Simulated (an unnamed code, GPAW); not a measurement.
# Polarisability and absorbance of two-dimensional BiAsP2 (model structure)

Wanted: the polarisability per area and the absorbance of a BiAsP2 (model structure) sheet. The cell was made here by substitution or stacking, whether or not such a phase is known. The cell is first relaxed with the unnamed code.

Method: DFT, LDA, plane-wave PAW (GPAW data sets), scalar-relativistic, RPA, optical limit, in GPAW 26.7.0.

## (1) The starting structure

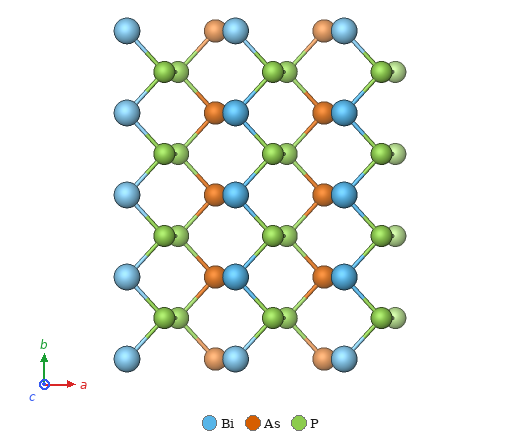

The starting structure, seen from above (bismuth blue, arsenic orange, phosphorus green). 2×3×1 cells are drawn. Some periodic images of atoms are drawn too.

The cell holds 4 atoms: 1 Bi, 1 As and 2 P. Cell: a = 4.920 Å, b = 3.716 Å, c = 28.848 Å, α = 90.0°, β = 90.0°, γ = 90.0°. The As of the upper face replaced by Bi in a single layer of AsP. Vacuum lies along c. The height across the vacuum is the one that the program set for its solve, not the one typed.

## (2) Relaxation

The structure was built or cut out here, so it is relaxed before any spectrum is computed.

This step: DFT, LDA, plane-wave PAW, default files, scalar-relativistic, relaxation (unnamed code).

input.yaml reads:

```yaml
crystal:
  lattice:
    - [4.91995265, 0.0, 0.0]
    - [0.0, 3.71619514, 0.0]
    - [0.0, 0.0, 18.38614449]
  atoms:
    - { symbol: Bi, position: [0.65624906, 0.5, 0.5686367] }
    - { symbol: As, position: [0.47109354, 0.5, 0.4313633] }
    - { symbol: P, position: [0.0, 0.0, 0.56151753] }
    - { symbol: P, position: [0.12734261, 0.0, 0.43848247] }
  periodic: [true, true, false]
kpoints:
  mp_grid: { grid: [5, 6, 1] }
scf:
  occupations: { method: fermi_dirac, width: 0.05 }
hamiltonian:
  xc: lda
output:
  forces: true
  stress: true
  write_density: true
  write_potential: true
  elf: true
  volumetric_format: npy
relax:
  f_tol: 0.02
  max_steps: 50
  cell: {}
```

On the command line:

```bash
$ dft run input.yaml --threads 1 --pin off --max-ram 4096MiB --backend cpu --events-out ev --progress --plain --runs-dir out
```

Numbers of over 12 decimals in the logs are rounded to 6 here.

Log:

```text
Warning: crystal.periodic: the lattice vector that does not repeat stood 0.000° off the slab's normal, 18.386 Å along it as the deck builds it. The run solves the slab on a vector along the normal, 28.848 Å long, with every atom where it was (on the deck's vector they left 15.86 Å outside them, and the widest stretch free of ions among them is 2.26 Å). A fractional position that the run reports is one of the run's ce [...]
crystal.periodic: the lattice vector that does not repeat stood 0.000° off the slab's normal, 18.386 Å along it as the deck builds it. The run solves the slab on a vector along the normal, 28.848 Å long, with every atom where it was (on the deck's vector they left 15.86 Å outside them, and the widest stretch free of ions among them is 2.26 Å). A fractional position that the run reports is one of the run's cell, which [...]
Engine: dft, aarch64-unknown-linux-gnu
Pseudopotentials: kind: paw
Pseudopotential: Bi, paw, valence charge 15, recommended cutoff 420 eV (normal), Bi.paw
Pseudopotential: As, paw, valence charge 15, recommended cutoff 420 eV (normal), As.paw
Pseudopotential: P, paw, valence charge 5, recommended cutoff 420 eV (normal), P.paw
Functional definition: SPW92
  exchange = slater_x
  correlation = pw_c
Crystal: 4 atoms, lattice volume = 527.440 Å³
Basis set: ecut = 420 eV, 10353 PW (Γ)
Bands: 24, of which v1, the nominal top of the filled ones, is band 20 counted from 1 (19 counted from 0)
Symmetry: 2 space group operations
Space group: Pm (ITA 6), of the structure as read, at distance tolerance 8.1e-5 Å
k-points: 12 of 30 (time reversal used)
Non-local potential: Bi, projectors of the file, l = 0: 2, l = 1: 2, l = 2: 2, l = 3: 2
Non-local potential: As, projectors of the file, l = 0: 2, l = 1: 2, l = 2: 3, l = 3: 1
Non-local potential: P, projectors of the file, l = 0: 2, l = 1: 2, l = 2: 2
PAW form: soft (Blöchl's): semilocal exchange-correlation on the pseudo side does not see the compensation charge
PAW frozen core: Bi, regenerated for the run's functional, and the local potential with it (the file was generated under x = pbe(κ = 0.804, μ = 0.219515), c = pbe(β = 0.066725))
PAW frozen core: As, regenerated for the run's functional, and the local potential with it (the file was generated under x = pbe(κ = 0.804, μ = 0.219515), c = pbe(β = 0.066725))
PAW frozen core: P, regenerated for the run's functional, and the local potential with it (the file was generated under x = pbe(κ = 0.804, μ = 0.219515), c = pbe(β = 0.066725))
PAW one-centre angular grid: Bi, 590 points (default); XC on 64 Gauss nodes
PAW one-centre angular grid: As, 590 points (default); XC on 64 Gauss nodes
PAW one-centre angular grid: P, 110 points (default); XC on 64 Gauss nodes
Initial density: superposition of atomic densities (neutral atoms: chi_scale 0, normalization atom), corrected by the library's trained network
Initial wavefunctions: pseudopotential atomic-orbital guess
Functional: x = slater, c = lda
SCF iter   1: F=—  HF=-18310.052595 eV  |F-HF|=—  |Δ(HF+E_count)|=         —  Δρ=2.23e-3  dr2=7.95e-2  ethr=1.77e-3  ⟨swp⟩=12.1  Hψ=2010  notcnv=0
preconditioner: auto → Resta (q_TF=auto, 1.775 Å⁻¹)  ε∞=1.8  [insulator: Δε(μ)=0.966 eV  Ē_g=7.893 eV  σ=0.050 eV  W_gap=1.00  n_scr=48 (ndim 8)  ℏωp=7.2 eV  f_vac=0.764  D(μ)=0.00/eV (n_scr^D=0)  ε∞_Penn≈1.8  vacuum switching on, ρ_ref=4.5e-3 e/Å³]
SCF iter   2: F=—  HF=-18310.053131 eV  |F-HF|=—  |Δ(HF+E_count)|=   5.35e-4  Δρ=1.56e-3  dr2=1.29e-1  ethr=1.99e-4  ⟨swp⟩=4.4  Hψ=671  notcnv=0
SCF iter   3: F=—  HF=-18310.040862 eV  |F-HF|=—  |Δ(HF+E_count)|=   1.23e-2  Δρ=8.67e-4  dr2=1.08e-2  ethr=1.99e-4  ⟨swp⟩=2.8  Hψ=404  notcnv=0
SCF iter   4: F=—  HF=-18310.040054 eV  |F-HF|=—  |Δ(HF+E_count)|=   8.09e-4  Δρ=4.19e-4  dr2=6.47e-4  ethr=2.69e-5  ⟨swp⟩=2.6  Hψ=355  notcnv=0
SCF iter   5: F=—  HF=-18310.040256 eV  |F-HF|=—  |Δ(HF+E_count)|=   2.03e-4  Δρ=1.01e-4  dr2=5.43e-5  ethr=1.62e-6  ⟨swp⟩=3.2  Hψ=616  notcnv=0
SCF iter   6: F=—  HF=-18310.040148 eV  |F-HF|=—  |Δ(HF+E_count)|=   1.09e-4  Δρ=4.12e-5  dr2=1.04e-5  ethr=1.36e-7  ⟨swp⟩=2.9  Hψ=597  notcnv=0
SCF iter   7: F=—  HF=-18310.040151 eV  |F-HF|=—  |Δ(HF+E_count)|=   3.36e-6  Δρ=1.13e-5  dr2=8.65e-7  ethr=2.61e-8  ⟨swp⟩=3.0  Hψ=494  notcnv=0
SCF iter   8: F=-18310.040151 eV  HF=-18310.040151 eV  |F-HF|=1.44e-8  |Δ(HF+E_count)|=   7.92e-8  Δρ=3.40e-6  dr2=8.89e-8  ethr=2.50e-10  ⟨swp⟩=14.2  Hψ=3529  notcnv=0
SCF 1 converged in 8 iterations: F = -18310.040151 eV  dr2 = 8.89e-8
  greatest PAW one-centre occupation: 0.999 electrons in one spin orbital (limit 2), on the As atom at site 1 (counted from 0), in its partial waves of l = 2
relax step   1: F+E_penalty+E_count = -18310.04015131 eV  Δ(F+E_penalty+E_count) = +0.000e0 eV  max|allowed force component| = 1.814e0 eV/Å  Δτ_max = 0.0000 Å  P = -1.013 N/m  Ω = 527.440 Å³  fix = [c, alpha, beta]  reactions: c +0.000 N/m; beta +0.000 N/m/rad  (8 SCF iters, dr2 threshold 1.00e-7 eV, accepted)
Crystal: 4 atoms, lattice volume = 509.613 Å³
Basis set: ecut = 420 eV, 9905 PW (Γ)
Initial density: handed on by an earlier stage of this run
Initial wavefunctions: those handed on with the density
iter 1 solved again at ethr=4.53e-4 eV; its pass at ethr=3.10e-3 eV (dr2=1.81e-1 eV) is discarded
SCF iter   1: F=—  HF=-18310.370012 eV  |F-HF|=—  |Δ(HF+E_count)|=         —  Δρ=4.44e-3  dr2=1.84e-1  ethr=4.53e-4  ⟨swp⟩=2.1  Hψ=2535  notcnv=0
preconditioner: auto → Resta (q_TF=auto, 1.785 Å⁻¹)  ε∞=1.9  [insulator: Δε(μ)=0.345 eV  Ē_g=7.909 eV  σ=0.050 eV  W_gap=0.93  n_scr=48 (ndim 8)  ℏωp=7.4 eV  f_vac=0.758  D(μ)=0.11/eV (n_scr^D=0)  ε∞_Penn≈1.9  vacuum switching on, ρ_ref=4.5e-3 e/Å³]
SCF iter   2: F=—  HF=-18310.357662 eV  |F-HF|=—  |Δ(HF+E_count)|=   1.24e-2  Δρ=2.42e-3  dr2=2.82e-1  ethr=4.53e-4  ⟨swp⟩=5.1  Hψ=571  notcnv=0
preconditioner: auto → LDOS  [insulator: Δε(μ)=0.166 eV  Ē_g=7.866 eV  σ=0.050 eV  W_gap=0.66  n_scr=48 (ndim 8)  ℏωp=7.4 eV  f_vac=0.758  D(μ)=0.50/eV (n_scr^D=2)  ε∞_Penn≈1.9  β→1.0]
SCF iter   3: F=—  HF=-18310.335052 eV  |F-HF|=—  |Δ(HF+E_count)|=   2.26e-2  Δρ=1.20e-3  dr2=3.69e-2  ethr=4.53e-4  ⟨swp⟩=3.7  Hψ=452  notcnv=0
SCF iter   4: F=—  HF=-18310.332251 eV  |F-HF|=—  |Δ(HF+E_count)|=   2.80e-3  Δρ=4.73e-4  dr2=1.67e-3  ethr=9.23e-5  ⟨swp⟩=3.1  Hψ=498  notcnv=0
SCF iter   5: F=—  HF=-18310.331993 eV  |F-HF|=—  |Δ(HF+E_count)|=   2.58e-4  Δρ=1.28e-4  dr2=9.05e-5  ethr=4.18e-6  ⟨swp⟩=2.7  Hψ=524  notcnv=0
SCF iter   6: F=—  HF=-18310.331881 eV  |F-HF|=—  |Δ(HF+E_count)|=   1.12e-4  Δρ=3.98e-5  dr2=8.69e-6  ethr=2.26e-7  ⟨swp⟩=3.3  Hψ=577  notcnv=0
[...]
relax step   5: F+E_penalty+E_count = -18310.52940448 eV  Δ(F+E_penalty+E_count) = -2.937e-2 eV  max|allowed force component| = 1.337e-1 eV/Å  Δτ_max = 0.0506 Å  P = -0.128 N/m  Ω = 477.858 Å³  energy of the carried Pulay correction = +2.184e-3 eV  fix = [c, alpha, beta]  reactions: c -0.000 N/m; beta +0.000 N/m/rad  (7 SCF iters, dr2 threshold 4.00e-7 eV, accepted)
[...]
relax step   6: F+E_penalty+E_count = -18310.56032395 eV  Δ(F+E_penalty+E_count) = -3.092e-2 eV  max|allowed force component| = 2.306e-1 eV/Å  Δτ_max = 0.0921 Å  P = +0.535 N/m  Ω = 457.124 Å³  energy of the carried Pulay correction = +3.163e-3 eV  fix = [c, alpha, beta]  reactions: c +0.000 N/m; beta -0.000 N/m/rad  (7 SCF iters, dr2 threshold 4.00e-7 eV, accepted)
[...]
relax step   7: F+E_penalty+E_count = -18310.56573612 eV  Δ(F+E_penalty+E_count) = -5.412e-3 eV  max|allowed force component| = 1.692e-1 eV/Å  Δτ_max = 0.0128 Å  P = +0.478 N/m  Ω = 455.820 Å³  energy of the carried Pulay correction = +3.226e-3 eV  fix = [c, alpha, beta]  reactions: c +0.000 N/m; beta -0.000 N/m/rad  (5 SCF iters, dr2 threshold 4.00e-7 eV, accepted)
[...]
relax step   8: F+E_penalty+E_count = -18310.57008687 eV  Δ(F+E_penalty+E_count) = -4.351e-3 eV  max|allowed force component| = 7.347e-2 eV/Å  Δτ_max = 0.0150 Å  P = +0.109 N/m  Ω = 458.274 Å³  energy of the carried Pulay correction = +3.108e-3 eV  fix = [c, alpha, beta]  reactions: c +0.000 N/m; beta -0.000 N/m/rad  (6 SCF iters, dr2 threshold 4.00e-7 eV, accepted)
[...]
relax step   9: F+E_penalty+E_count = -18310.57057977 eV  Δ(F+E_penalty+E_count) = -4.929e-4 eV  max|allowed force component| = 1.592e-2 eV/Å  Δτ_max = 0.0054 Å  P = -0.019 N/m  Ω = 458.795 Å³  energy of the carried Pulay correction = +3.083e-3 eV  fix = [c, alpha, beta]  reactions: c +0.000 N/m; beta +0.000 N/m/rad  (5 SCF iters, dr2 threshold 3.37e-7 eV, accepted)
Initial wavefunctions: pseudopotential atomic-orbital guess (no wavefunctions were taken with the density)
iter 1 solved again at ethr=4.99e-7 eV; its pass at ethr=3.10e-3 eV (dr2=2.00e-4 eV) is discarded
SCF iter   1: F=—  HF=-18310.569023 eV  |F-HF|=—  |Δ(HF+E_count)|=         —  Δρ=5.21e-5  dr2=1.86e-6  ethr=4.99e-7  ⟨swp⟩=6.7  Hψ=3521  notcnv=0
preconditioner: auto → Resta (q_TF=auto, 1.817 Å⁻¹)  ε∞=1.9  [insulator: Δε(μ)=0.415 eV  Ē_g=8.186 eV  σ=0.050 eV  W_gap=0.97  n_scr=48 (ndim 8)  ℏωp=7.8 eV  f_vac=0.757  D(μ)=0.07/eV (n_scr^D=0)  ε∞_Penn≈1.9  vacuum switching on, ρ_ref=4.9e-3 e/Å³]
SCF iter   2: F=—  HF=-18310.568957 eV  |F-HF|=—  |Δ(HF+E_count)|=   6.54e-5  Δρ=2.65e-5  dr2=5.23e-7  ethr=4.66e-9  ⟨swp⟩=3.0  Hψ=589  notcnv=0
SCF iter   3: F=—  HF=-18310.568995 eV  |F-HF|=—  |Δ(HF+E_count)|=   3.78e-5  Δρ=6.60e-6  dr2=8.08e-8  ethr=1.31e-9  ⟨swp⟩=3.4  Hψ=554  notcnv=0
SCF iter   4: F=—  HF=-18310.569000 eV  |F-HF|=—  |Δ(HF+E_count)|=   5.34e-6  Δρ=2.07e-6  dr2=2.38e-7  ethr=2.02e-10  ⟨swp⟩=2.6  Hψ=546  notcnv=0
SCF iter   5: F=—  HF=-18310.569001 eV  |F-HF|=—  |Δ(HF+E_count)|=   2.83e-7  Δρ=8.60e-7  dr2=1.39e-8  ethr=2.02e-10  ⟨swp⟩=2.8  Hψ=415  notcnv=0
SCF iter   6: F=—  HF=-18310.569001 eV  |F-HF|=—  |Δ(HF+E_count)|=   1.12e-7  Δρ=2.93e-7  dr2=2.89e-10  ethr=3.48e-11  ⟨swp⟩=2.8  Hψ=446  notcnv=0
SCF iter   7: F=—  HF=-18310.569001 eV  |F-HF|=—  |Δ(HF+E_count)|=   4.61e-9  Δρ=7.75e-8  dr2=2.62e-11  ethr=1.00e-12  ⟨swp⟩=11.7  Hψ=2613  notcnv=0
SCF iter   8: F=-18310.569001 eV  HF=-18310.569001 eV  |F-HF|=2.18e-11  |Δ(HF+E_count)|=  6.18e-10  Δρ=2.69e-8  dr2=2.73e-12  ethr=1.00e-12  ⟨swp⟩=8.9  Hψ=1632  notcnv=0
SCF 10 converged in 8 iterations: F = -18310.569001 eV  dr2 = 2.73e-12
relax step  10: F+E_penalty+E_count = -18310.56900079 eV  Δ(F+E_penalty+E_count) = +1.579e-3 eV  max|allowed force component| = 1.599e-2 eV/Å  Δτ_max = 0.0000 Å  P = -0.027 N/m  Ω = 458.795 Å³  fix = [c, alpha, beta]  reactions: c +0.000 N/m; beta +0.000 N/m/rad  stress off target by 3.04e-2 N/m on what of the cell is left free  SCF on the basis re-selected at this cell (its energy is not comparable with the rows above)  (8 SCF iters)
basis re-selected at this cell: Δ(F+E_penalty+E_count) = +1.579e-3 eV, ΔP = -0.008 N/m vs the last step (what re-selecting the basis moved, of the pressure what is left beyond the Pulay correction that the steps carried, after the strain that the cell walked since its last selection, with what the two solves' SCF thresholds leave and, on support functions, any second-order correction that the steps lacked; it is no measure of the basis error at this ecutwfc). The dense FFT grid was sized anew with the basis: this SCF ran on 30×27×200 points, the steps before it on 36×25×200, so part of this shift can come from that change (see relax.cell in the input reference). [rest of the remark cut]
WARN: The output density's exchange-correlation potential varies sharply where the density is thin. Do not read a vacuum level from v_tot or v_xc, or from such a field of the output density. On a cell that repeats whose density bears no net charge and no dipole along the vacuum's axis use v_es (v_loc + v_h of the components); under efield.dipole_correction with no amplitude use v_es + v_field, which holds any externa [...]
SCF converged after 8 iterations
Free energy (F): -18310.569001 eV
Harris-Foulkes:  -18310.569001 eV  (|F-HF|=2.18e-11)
Internal energy: -18310.568039 eV  (E = F + TS)
E sigma→0 (E₀):  -18310.568520 eV
Entropy (-TS):   -0.000962 eV (-0.240 meV/atom)
Fermi energy:    -3.988758 eV
--- Per-component energies (eV) ---
  E_band       = -879.900487
  E_kinetic    = 547.185201
  E_local      = -54869.850110  (includes V_loc(G=0)·N_el)
  E_nonlocal   = -30.623083
  E_hartree    = 26948.162588
  E_xc         = -350.934747
  E_vxc        = -344.799338  (∫ρ·V_xc dr)
  E_paw        = -13186.316391  (= ΣΔE_a)
  E_vpaw       = -78.137748  (= ΣTr[D̂ρ^β])
  E_aug_tail   = -0.000515  (compensation charges beyond the density's cutoff)
  E_ewald      = 22629.503970
  E_core_change = 2.305048  (= ΣΔE_core)
  E_smearing   = -0.000962  (= −TS)
  E_closure    = -0.000000  (closes the sum)
  Σ components = -18310.569001   (vs F -18310.569001, Δ=0.00e0)
--- Forces (eV/Å), atoms counted from 1 ---
  atom   1  Bi    -0.01020708     0.00000000    -0.00621827
  atom   2  As     0.01500313     0.00000000    -0.00326470
  atom   3  P      0.01122136     0.00000000     0.00593055
  atom   4  P     -0.01598075     0.00000000     0.00412813
  max |Σ_I F_I| component: 5.76e-4 eV/Å
--- 2D stress c σ (N/m, compression-positive) ---
       -0.023092      -0.000000      -0.000000
       -0.000000      -0.030430      -0.000000
       -0.000000      -0.000000      -0.000000
  P = ½ c Tr σ = -0.0268 N/m
--- Band table (eV; the first three rows and the last of 12) ---
  k-point 0: bands = [... 16 lower, -8.0524, -6.1573, -5.8322, -4.9988, -3.7902, -3.0446, -1.3212, -0.8912]
  k-point 1: bands = [... 16 lower, -8.0355, -6.1755, -5.7818, -5.1467, -3.6747, -2.2489, -1.8317, -1.0084]
  k-point 2: bands = [... 16 lower, -7.4581, -6.3735, -5.6856, -5.3691, -3.4441, -3.0338, -2.7098, -1.7806]
  k-point 11: bands = [... 16 lower, -8.6150, -8.1941, -6.5896, -6.0125, -2.2710, -1.9044, -0.5109, -0.4310]
  the weakly bound empty levels are not read free of the cell's end (no_gap_told)
--- Relaxed structure (9 steps of the walk, 9 accepted, 1 SCFs on fresh bases) ---
  F+E_penalty+E_count = -18310.56900079 eV   max|allowed force component| = 1.599e-2 eV/Å   (the final SCF, on the basis selected at the relaxed cell)
  cell:  # Å, volume = 458.7945 Å³
    - [4.245142, 7.048152527775611e-17, 0]
    - [5.323691513514554e-17, 3.746386, 0]
    - [0, 0, 28.847857]
  atoms:
    - { symbol: Bi, position: [0.619806, 0.5, 0.370016] }
    - { symbol: As, position: [0.476657, 0.5, 0.276911] }
    - { symbol: P, position: [0.041724, -6.13272527649541e-18, 0.351094] }
    - { symbol: P, position: [0.116499, 1.5939048414307847e-18, 0.276676] }
```

The job ended after 2.8 min (1 thread of Arm Neoverse V1, shared host; peak memory 0.56 GiB).

With the open boundary the program solves in a cell lengthened to 28.8 Å along the normal; volumes below are of that cell.

Relaxation path:

| step | energy less that of the first step (eV) | largest force component (eV/Å) | volume (Å³) |
| --- | --- | --- | --- |
| 1 | 0.0000 | 1.8139 | 527.44 |
| 2 | -0.2917 | 0.7353 | 509.61 |
| 3 | -0.4030 | 0.5479 | 498.09 |
| 4 | -0.4599 | 0.1537 | 489.09 |
| 5 | -0.4893 | 0.1337 | 477.86 |
| 6 | -0.5202 | 0.2306 | 457.12 |
| 7 | -0.5256 | 0.1692 | 455.82 |
| 8 | -0.5299 | 0.0735 | 458.27 |
| 9 | -0.5304 | 0.0159 | 458.79 |
| 10* | -0.5288 | 0.0160 | 458.79 |

Relaxation steps marked * repeat the geometry before them on a plane-wave basis chosen anew for their cell, so energy and pressure can jump there.

Forces are held to the 2 operations that the run works with; a distortion that breaks them can't arise in this run.

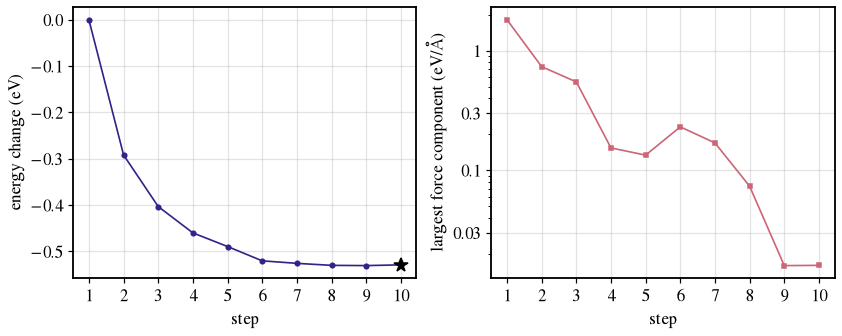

Energy and largest force along the relaxation. Stars mark steps on a basis chosen anew.

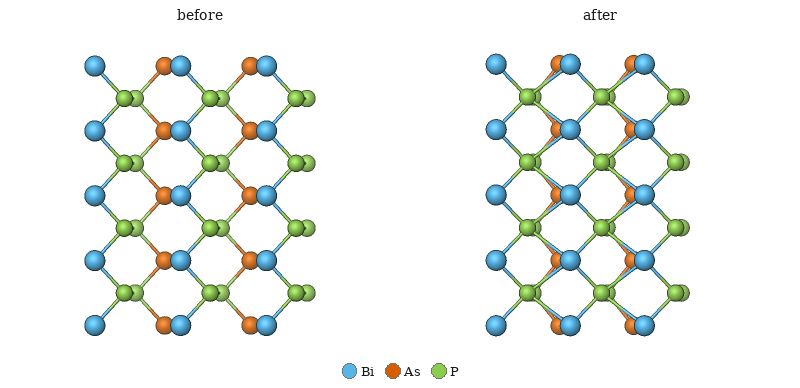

The structure before and after the relaxation, drawn at the same scale.

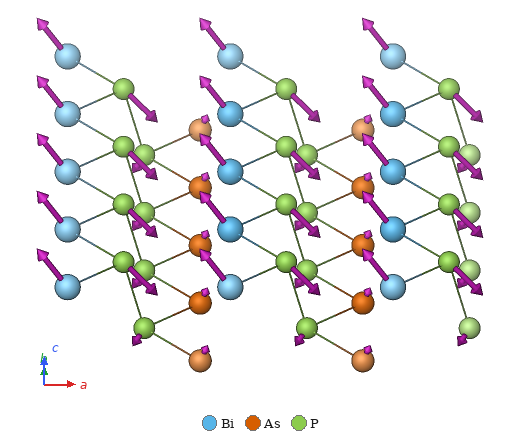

Displacements in the relaxation, exaggerated, measured against the changing cell; the longest in the cell stands for 0.27 Å. 2×3×1 cells are drawn. Some periodic images of atoms are drawn too.

| cell as run | before | after | change |
| --- | --- | --- | --- |
| a (Å) | 4.920 | 4.245 | -13.7 % |
| b (Å) | 3.716 | 3.746 | +0.8 % |

The atoms that moved most (Å, along periodic axes as changes of fractional coordinates times the final cell, across vacuum about the mean position):

| atom | dx | dy | dz | length |
| --- | --- | --- | --- | --- |
| Bi1 | -0.155 | 0.000 | 0.219 | 0.268 |
| P3 | 0.177 | 0.000 | -0.196 | 0.264 |
| P4 | -0.046 | 0.000 | -0.080 | 0.093 |
| As2 | 0.024 | 0.000 | 0.057 | 0.062 |

Final coordinates:

```xyz
4
Lattice="4.2451 0.0000 0.0000 0.0000 3.7464 0.0000 0.0000 0.0000 28.8479" Properties=species:S:1:pos:R:3
Bi    2.6312    1.8732   10.6742
As    2.0235    1.8732    7.9883
P     0.1771    0.0000   10.1283
P     0.4946    0.0000    7.9815
```

The relaxation ends with a largest force component of 0.016 eV/Å.

(Continued in part 2 of 2.)

[Machine, clock and banner lines and Python warnings are left out of the logs.]

[Logs are printed without paths, hosts, clocks, repeated set-up lines and the standing remarks that a program may print on its own settings, such as how far it seeks lower states.]

[Hosts, paths, dates, database ids (printed as entryN), source tags and the programs' standing remarks are cut or masked in the printed files.]
